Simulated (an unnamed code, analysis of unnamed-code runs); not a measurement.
# Migration in B (R-3m): H_i hop between interstitial places, charge +1, part 2 of 4

How high is the barrier when H changes place in B (R-3m)? The case: H_i hop between interstitial places, charge +1, in a cell of 96 host atoms with 1 H put in.

unnamed code; plane-wave PAW DFT, PBEsol; nudged elastic band between two relaxed defect structures at fixed charge in a uniform background; PAW set soft_1.

So far. Step 2 (Relaxation of the start point, charge +1): Among the atoms that came to bonding distance: B13–H97 1.27 Å (from 2.01); B53–H97 1.27 Å (from 1.94).

### Step 3. Relaxation of the end point, charge +1

Level of this step: plane-wave PAW DFT, PBEsol; relaxation of all atoms of a defect supercell at fixed charge in a uniform background; PAW set soft_1 (unnamed code).

The end point is relaxed in the same cell and settings, so that the two energies compare. Atoms more than 3.2 Å from the middle of the hop start where the first relaxation left them, the nearer ones on or close to their ideal places, with small random displacements.

qp1.end/input.yaml reads:

```yaml
crystal:
  lattice:
    - [4.87628785, 2.8153261, 8.33286617]
    - [-4.87628785, 2.8153261, 8.33286617]
    - [0.0, -5.63065221, 8.33286617]
  atoms:
    - { symbol: B, position: [0.00631889, 0.32622522, 0.00566634] }
    - { symbol: B, position: [0.00571968, 0.00293515, 0.32649851] }
[... 4 atom lines left out ...]
    - { symbol: B, position: [0.11079417, 0.31490406, 0.11079417] }
    - { symbol: B, position: [0.11079417, 0.11079417, 0.31490406] }
    - { symbol: B, position: [0.31490406, 0.11079417, 0.11079417] }
    - { symbol: B, position: [0.18509594, 0.38920583, 0.38920583] }
    - { symbol: B, position: [0.38920583, 0.18509594, 0.38920583] }
    - { symbol: B, position: [0.38920583, 0.38920583, 0.18509594] }
    - { symbol: B, position: [0.00530857, 0.32691151, 0.50530857] }
[... 2 atom lines left out ...]
    - { symbol: B, position: [0.17308849, 0.49469143, 0.99469143] }
[... 9 atom lines left out ...]
    - { symbol: B, position: [0.00530857, 0.50530857, 0.32691151] }
[... 26 atom lines left out ...]
    - { symbol: B, position: [0.99469143, 0.17308849, 0.49469143] }
    - { symbol: B, position: [0.99469143, 0.49469143, 0.17308849] }
[... 42 atom lines left out ...]
    - { symbol: H, position: [0.2075, 0.3507, 0.2075] }
total_charge: 1
basis:
  ecutwfc: 420
  xc_grid: 2
hamiltonian:
  xc: pbesol
  pseudopotentials: { kind: paw, paw: { folder: soft_1 }, xc_functional: pbe }
kpoints:
  mp_grid: { grid: [1, 1, 1], shift: [0.25, 0.25, 0.25] }
scf:
  occupations: { method: fixed }
  max_iter: 120
output:
  forces: true
relax:
  f_tol: 0.02
  max_steps: 70
  random_displacement: { amplitude: 0.01, seed: 838 }
```

The run is started by

```console
dft run input.yaml --threads 4 --pin off --max-ram 8478MiB --backend cpu --events-out ev --progress --plain --runs-dir out
```

Numbers of over 12 decimals in the logs are rounded to 6 here.

What it wrote:

```text
[...]
Crystal: 97 atoms, lattice volume = 686.379 Å³
Basis set: ecut = 420 eV, 13449 PW (Γ), exchange–correlation on 144×144×144 points (8 copies of the dense FFT grid, shifted against one another)
Bands: 241, of which v1, the nominal top of the filled ones, is band 144 counted from 1 (143 counted from 0)
Symmetry: 1 space group operations
k-points: 1
[...]
SCF iter   1: F=—  HF=-14713.454840 eV  |F-HF|=—  |Δ(HF+E_count)|=         —  Δρ=9.60e-2  dr2=9.83e1  ethr=3.10e-3  ⟨swp⟩=5.0  Hψ=991  notcnv=0  defer=93
[...]
SCF iter   8: F=-14677.847792 eV  HF=-14677.847798 eV  |F-HF|=5.89e-6  |Δ(HF+E_count)|=   2.33e-5  Δρ=1.85e-5  dr2=8.94e-6  ethr=3.47e-9  ⟨swp⟩=4.0  Hψ=663  notcnv=0
SCF 1 converged in 8 iterations: F = -14677.847792 eV  dr2 = 8.94e-6
[...]
[... 42 atoms left out ...]
  atom  97  H     -0.00100281     0.00112327    -0.00205068
  max |Σ_I F_I| component: 2.87e-5 eV/Å
--- Relaxed structure (25 steps of the walk, 21 accepted, 0 SCFs on fresh bases) ---
  F+E_penalty+E_count = -14679.45218515 eV   max|allowed force component| = 2.051e-3 eV/Å
  atoms:
    - { symbol: B, position: [0.006777, 0.325989, 0.002422] }
    - { symbol: B, position: [0.007370, 0.005119, 0.325742] }
    [... 4 atoms left out ...]
    - { symbol: B, position: [0.114454, 0.311415, 0.104438] }
    - { symbol: B, position: [0.112175, 0.109030, 0.315214] }
    [... 1 atom left out ...]
    - { symbol: B, position: [0.189122, 0.386073, 0.394572] }
    - { symbol: B, position: [0.390670, 0.183121, 0.390316] }
    - { symbol: B, position: [0.391511, 0.388356, 0.183793] }
    - { symbol: B, position: [0.005956, 0.323752, 0.511569] }
    [... 12 atoms left out ...]
    - { symbol: B, position: [0.008960, 0.504651, 0.334449] }
    [... 26 atoms left out ...]
    - { symbol: B, position: [0.996073, 0.173210, 0.493545] }
    - { symbol: B, position: [0.995873, 0.491581, 0.164557] }
    [... 42 atoms left out ...]
    - { symbol: H, position: [0.090623, 0.409970, 0.249480] }
[key lines of the parts left out:]
SCF converged after 4 iterations
Free energy (F): -14679.452185 eV
Fermi energy:    9.163541 eV
```

Run time: 99 s. Hardware: 4 threads of Arm Neoverse V2, shared host; peak memory 1.2 GiB; 6.2 min of CPU time.

Relaxation path (22 of 25):

```
step  energy less that of the first step (eV)  largest force component (eV/Å)
   1                                   0.0000                          1.0548
   2                                  -0.4237                          1.2101
   3                                  -0.7952                          1.2733
   4                                  -1.0805                          0.9327
   6                                  -1.3528                          0.5286
   7                                  -1.4896                          0.4030
   8                                  -1.5340                          0.8449
   9                                  -1.5066                          0.6146
  10                                  -1.5687                          0.1652
  11                                  -1.5674                          0.2268
  12                                  -1.5762                          0.0396
  14                                  -1.5793                          0.0863
  15                                  -1.5832                          0.1848
  16                                  -1.4923                          0.6169
  17                                  -1.5903                          0.0684
  18                                  -1.5942                          0.0995
  19                                  -1.5999                          0.1043
  20                                  -1.5188                          0.4025
  22                                  -1.6037                          0.0421
  23                                  -1.6041                          0.0465
  24                                  -1.6043                          0.0244
  25                                  -1.6044                          0.0021
```

Relaxation steps 9, 11, 16, 20 were tried and not accepted.

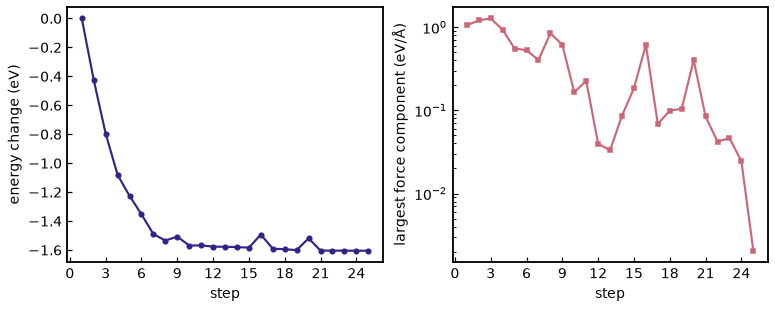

Energy and largest force along the relaxation.

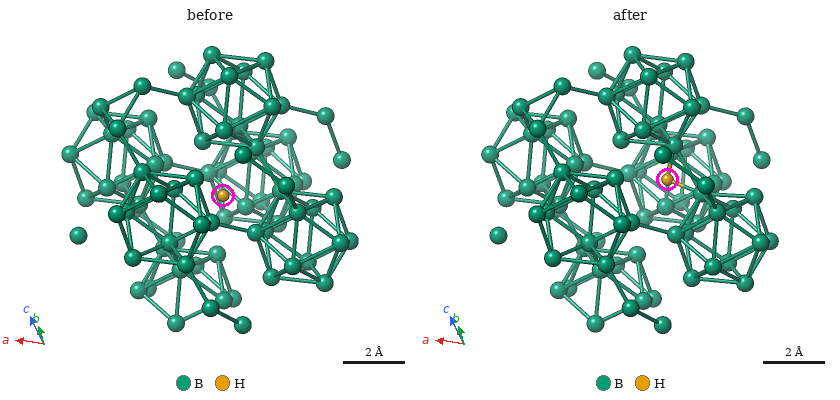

Before and after: the atoms that start within 5 Å of the centre. H97, which moves most, is ringed if it is among them. Bonds to atoms that aren't drawn are left out.

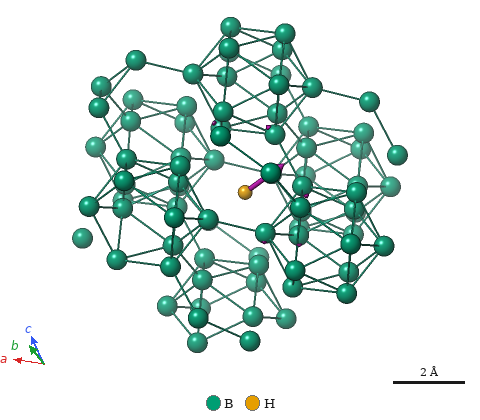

Displacements in the relaxation from the typed sites near the centre, exaggerated; the longest in the cell stands for 0.96 Å. Bonds to atoms that aren't drawn are left out.

The atoms that moved most (Å, from the sites as typed, ahead of the random displacement):

```
atom      dx      dy      dz  length
 H97  -0.859  -0.398  -0.130   0.956
 B54   0.020   0.043  -0.087   0.099
 B26   0.021  -0.034   0.088   0.097
  B7   0.034   0.037  -0.051   0.072
 B10   0.034  -0.027   0.053   0.069
 B16   0.018   0.051  -0.030   0.062
 B13   0.018  -0.042   0.032   0.056
 B32   0.026   0.009   0.038   0.047
```

Neighbours of H97 at the end:

```
atom  distance (Å)
 B26         1.265
 B54         1.266
 B10         2.019
  B7         2.019
 B16         2.099
 B13         2.099
 B27         2.516
 B53         2.516
```

Among the atoms that came to bonding distance: B26–H97 1.27 Å (from 2.01); B54–H97 1.27 Å (from 1.94).

Numbers from this step:

```yaml
free_energy: -14679.4522 eV
r_m_s_move_of_the_farther_half_of_the_atoms: 0.01154 Å
largest_move_from_the_ideal_geometry_of_this_structure_a_common_shift_of_the_far_atoms_taken_out: 0.9655 Å
```

The relaxation gained 1.604 eV and ended with a largest force component of 0.0021 eV/Å. The end lies within 1 meV of the start.

[end of part 2 of 4]

[Logs are printed without paths, hosts, clocks, repeated set-up lines and the standing remarks that a program may print on its own settings, such as how far it seeks lower states.]

[Hosts, paths, dates, database ids (printed as entryN), source tags and the programs' standing remarks are cut or masked in the printed files.]
